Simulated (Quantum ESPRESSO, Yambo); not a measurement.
# PbI2 (P-3m1): Bethe-Salpeter spectra with Yambo, part 4 of 4

Aim: follow the lowest exciton of PbI2 (P-3m1) as the mesh is refined.

Quantum ESPRESSO 7.5 and Yambo 5.3.0; PBE and many-body steps on it, plane waves. Known limits of the many-body steps: not at the basis limit; no spin-orbit coupling in some runs; coarse k mesh; bindings not settled in the k mesh.

So far. Step 13 (k mesh (6×6×4)): The lowest state lies at 2.034 eV, 0.230 eV under the direct gap. Step 14 (Empty states on the mesh, 9×9×6 mesh, 114 bands): On this mesh the gap is 1.436 eV.

### 16. k mesh (9×9×6)

This step: Bethe-Salpeter equation on PBE with a scissors shift with spin-orbit coupling, plane waves, norm-conserving pseudopotentials.

bse9.in reads:

```
optics
bss
bse
em1s
dipoles
rim_cut
RandQpts= 1000000
RandGvec= 1 RL
Chimod= "HARTREE"
BSKmod= "SEX"
BSEmod= "resonant"
BSSmod= "d"
BSENGexx= 20 Ry
BSENGBlk= 4 Ry
% BSEQptR
 1 | 1 |
%
% BSEBands
 53 | 58 |
%
% BEnRange
 0 | 4 | eV
%
% BDmRange
 0.1 | 0.1 | eV
%
BEnSteps= 81
% BLongDir
 1 | 0 | 0 |
%
% BndsRnXs
 29 | 114 |
%
NGsBlkXs= 4 Ry
% LongDrXs
 1 | 1 | 1 |
%
% KfnQP_E
 0.828 | 1.0 | 1.0 |
%
WRbsWF
FFTGvecs= 34 Ry
```

Launch:

```sh
> OMP_NUM_THREADS=2 mpirun -n 2 yambo -F bse9.in -J bse9 -C bse9 > bse9.log
```

What it wrote:

```text
 Yambo, version 5.3.0

 [02] CORE Variables Setup
 =========================

  [... cell, symmetries and grids as in the set-up ...]

  [02.05] Energies & Occupations
  ==============================

  [X] === General ===
  [X] Electronic Temperature                        :  0.000000  0.000000 [eV K]
  [X] Bosonic    Temperature                        :  0.000000  0.000000 [eV K]
  [X] Finite Temperature mode                       : no
  [X] El. density                                   :  0.44670E+24 [cm-3]
[...]
[08.01.04] Independent Particles properties @q1
   ===============================================

   ==========================================================

   [BSE] Exchange components :  1279
   [BSE] Correlation components :   123   615

    [08.01.05.01] Screened interaction header I/O
    =============================================

    [08.01.05.02] Main kernel loop
    ==============================

    [08.01.05.03] Wave-Function Phases
    ==================================

    [BSE] WF phases found       :  66.08423 [o/o]

   [08.01.06] BSE solver(s) @q1
   ============================

   [08.01.07] Diago Solver @q1
   ===========================

 [11] Game Over & Game summary
```

Numbers from this step:

| Item | Value |
| --- | --- |
| transitions in the window | 3888 |
| direct gap of the transition levels | 2.264 eV |
| lowest state | 2.101 eV |
| first strong exciton (over a fiftieth of the strongest listed) | 2.103 eV |
| binding of the lowest state below the direct gap | 0.1626 eV |
| Coulomb term of one mesh cell | 0.1607 eV |

The binding is 1.0 times the screened Coulomb term of one mesh cell (0.16 eV), so it is not shown settled.

The lowest state lies at 2.101 eV, 0.163 eV under the direct gap.

The window of bands is narrower than in the first exciton run, so this row is not like for like with it.

### 17. Spectrum in a wider window

bse10.in reads:

```
optics
bss
bse
em1s
dipoles
rim_cut
RandQpts= 1000000
RandGvec= 1 RL
Chimod= "HARTREE"
BSKmod= "SEX"
BSEmod= "resonant"
BSSmod= "h"
BSENGexx= 20 Ry
BSENGBlk= 4 Ry
% BSEQptR
 1 | 1 |
%
% BSEBands
 53 | 62 |
%
% BEnRange
 0 | 7 | eV
%
% BDmRange
 0.1 | 0.1 | eV
%
BEnSteps= 141
% BLongDir
 1 | 0 | 0 |
%
% BndsRnXs
 29 | 114 |
%
NGsBlkXs= 4 Ry
% LongDrXs
 1 | 1 | 1 |
%
% KfnQP_E
 0.828 | 1.0 | 1.0 |
%
BSHayTrs= -0.02
FFTGvecs= 34 Ry
```

Launch:

```sh
> OMP_NUM_THREADS=2 mpirun -n 2 yambo -F bse10.in -J bse10,bse9_W -C bse10 > bse10.log
```

What it wrote:

```text
 Yambo, version 5.3.0

 [02] CORE Variables Setup
 =========================

  [... cell, symmetries and grids as in the set-up ...]

  [02.05] Energies & Occupations
  ==============================

  [X] === General ===
  [X] Electronic Temperature                        :  0.000000  0.000000 [eV K]
  [X] Bosonic    Temperature                        :  0.000000  0.000000 [eV K]
  [X] Finite Temperature mode                       : no
  [X] El. density                                   :  0.44670E+24 [cm-3]
[...]
[08.01.06] BSE solver(s) @q1
   ============================

   [08.01.07] Haydock Solver in the optics basis @q1 using the hermitian scheme
   ============================================================================

   Accuracy (requested)      : -0.020000 [o/o]

   [WARNING] [EPS_extend] Possible inaccuracy in the EPS prolungation

   [WARNING] [EPS_extend] Possible inaccuracy in the EPS prolungation

   [WARNING] [EPS_extend] Possible inaccuracy in the EPS prolungation

   [WARNING] [EPS_extend] Possible inaccuracy in the EPS prolungation

   [WARNING] [EPS_extend] Possible inaccuracy in the EPS prolungation
   Iterations                :   57

 [11] Game Over & Game summary
```

This step gave:

| Property | Result |
| --- | --- |
| transitions in the window | 11664 |
| direct gap of the transition levels | 2.264 eV |

The ε₂ has structure finer than the step of the table below, so its rows give means over 0.5 eV, whole bins alone (the curve runs from 0 to 7 eV). Peaks (eV: height): BSE 2.45: 8.89, 3.20: 10.4, 4.05: 9.47; no electron-hole interaction 3.95: 9.78, 4.35: 8.31.

Field along x; broadening 0.1 eV; transition window only. Limits: finite bands, cutoff and mesh; exciton not shown settled in the k mesh. Table of ε₂ by photon energy; means over each step:

| photon energy (eV) | BSE | no electron-hole interaction |
| --- | --- | --- |
| 0.5 | 0.102 | 0.0638 |
| 1.0 | 0.165 | 0.0913 |
| 1.5 | 0.343 | 0.147 |
| 2.0 | 1.95 | 0.372 |
| 2.5 | 6.99 | 1.58 |
| 3.0 | 8.52 | 4.70 |
| 3.5 | 9.31 | 7.63 |
| 4.0 | 8.20 | 8.67 |
| 4.5 | 6.02 | 7.86 |
| 5.0 | 3.61 | 6.86 |
| 5.5 | 1.36 | 5.79 |
| 6.0 | 0.429 | 2.47 |
| 6.5 | 0.177 | 0.727 |

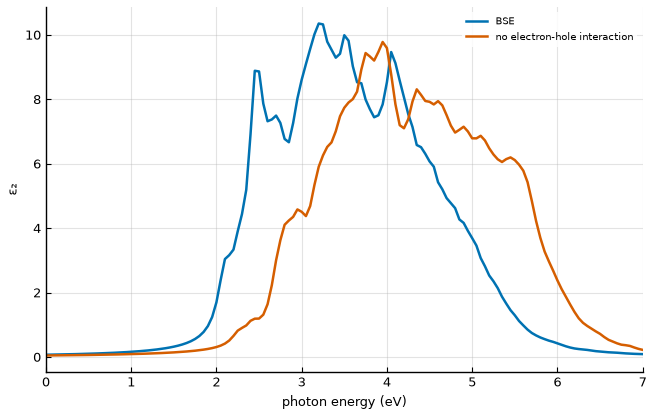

ε₂, plotted against photon energy.

### 18. The runs together

| run | mesh | transitions | broadening (eV) | direct gap (eV) | lowest state (eV) | binding (eV) | mesh cell's term (eV) | tallest peak (eV) | height |
| --- | --- | --- | --- | --- | --- | --- | --- | --- | --- |
| excitons | 3×3×2 | 288 | 0.1 | 2.264 | 1.869 | 0.395 | 0.405 | 2.90 | 19.1 |
| k mesh (3×3×4) | 3×3×4 | 576 | 0.1 | 2.264 | 1.879 | 0.385 | 0.338 | 2.35 | 16.8 |
| k mesh (6×6×4) | 6×6×4 | 1728 | 0.1 | 2.264 | 2.034 | 0.230 | 0.237 | 2.55 | 12.9 |
| k mesh (9×9×6) | 9×9×6 | 3888 | 0.1 | 2.264 | 2.101 | 0.163 | 0.161 | 2.50 | 8.95 |
| spectrum in a wider window | 9×9×6 | 11664 | 0.1 | 2.264 | - | - | - | 3.20 | 10.4 |

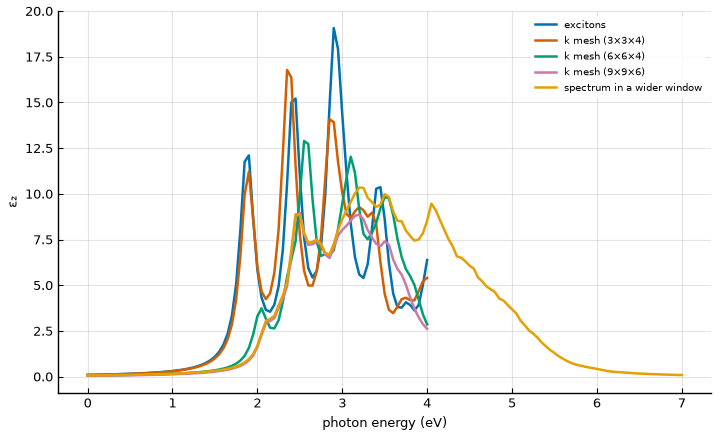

The spectra of the runs.

### 19. Outcome

* excitons: lowest state 1.869 eV (not settled in the k mesh)
* k mesh (3×3×4): lowest state 1.879 eV (not settled in the k mesh)
* k mesh (6×6×4): lowest state 2.034 eV (not settled in the k mesh)
* k mesh (9×9×6): lowest state 2.101 eV (not settled in the k mesh)
* spectrum in a wider window: tallest peak 3.2 eV

In words: On the 3×3×2 mesh the lowest exciton lies at 1.869 eV, 0.395 eV below the direct gap; one cell of the mesh carries a screened Coulomb term of 0.41 eV by a cubic estimate, rough for this lattice, so this binding is not shown settled. That state is dark or weak; the first strong one lies at 1.877 eV. Bindings below are those of the lowest state. k mesh (3×3×4), against «excitons (3×3×2)»: the lowest state moves by +0.010 eV. k mesh (6×6×4), against «k mesh (3×3×4)»: the lowest state moves by +0.155 eV (keys changed: BSEBands, the mesh and the band window). k mesh (9×9×6), against «k mesh (6×6×4)»: the lowest state moves by +0.067 eV (keys changed: BSEBands, the mesh and the band window). Spectrum in a wider window, against «k mesh (9×9×6)»: the tallest peak goes from 2.50 eV to 3.20 eV (keys changed: BSEBands, BSSmod, BEnRange, BSHayTrs, BEnSteps and the band window). Lines within a few meV of each other can be one level split by numerical noise, or distinct levels. Screening is static and electronic alone, and only transitions inside the band window count. The 3×3×2 mesh is coarse for this cell, which bears on the long-range parts of exchange and screening.

[Paths, hosts, dates, memory and timing lines, banners, echoed tables and standing remarks are left out of the program output.]

[Logs are printed without paths, hosts, clocks, repeated set-up lines and the standing remarks that a program may print on its own settings, such as how far it seeks lower states.]

[Runs of the session that timed out or met a known fault of the program may be left out.]

[Hosts, paths, dates, database ids (printed as entryN), source tags and the programs' standing remarks are cut or masked in the printed files.]
